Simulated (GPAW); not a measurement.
# Band structure of Li₂Se

Li₂Se, cubic, space group Fm3̄m (No. 225), a = 6.005 Å. These bands were computed with PBE in GPAW (a plane-wave cutoff of 600 eV). Dots are the computed points. Zero is the top of the valence band.

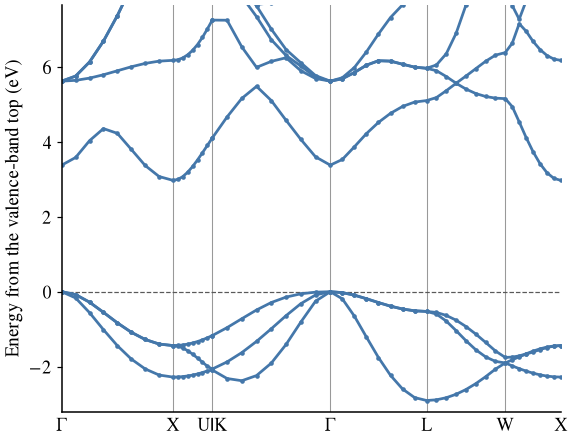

## Questions

1. Where on the path does the valence band peak?
2. Where is the bottom of the conduction band?
3. Is the gap on this path direct, and how large is it?

## Answers

1. At Γ.
2. At X.
3. Indirect, 2.97 eV; the smallest vertical gap is 3.38 eV.

Gaps from PBE tend to fall short of measured ones, often by a third or more. Spin–orbit coupling isn't included.

Measured cost of this study's runs, whether or not they are used above (GPAW, PBE, Li2Se, 3 atoms, cutoff 600 eV), all on 4 MPI ranks of AMD EPYC 7R43 (Zen 3), shared host:

| run | k-mesh | wall time |
| --- | --- | --- |
| SCF | 8×8×8 | 9.2 s |
| bands | – | 8.9 s |

Each time is that of one step. Some steps read the files of earlier runs, which need not all be listed here.
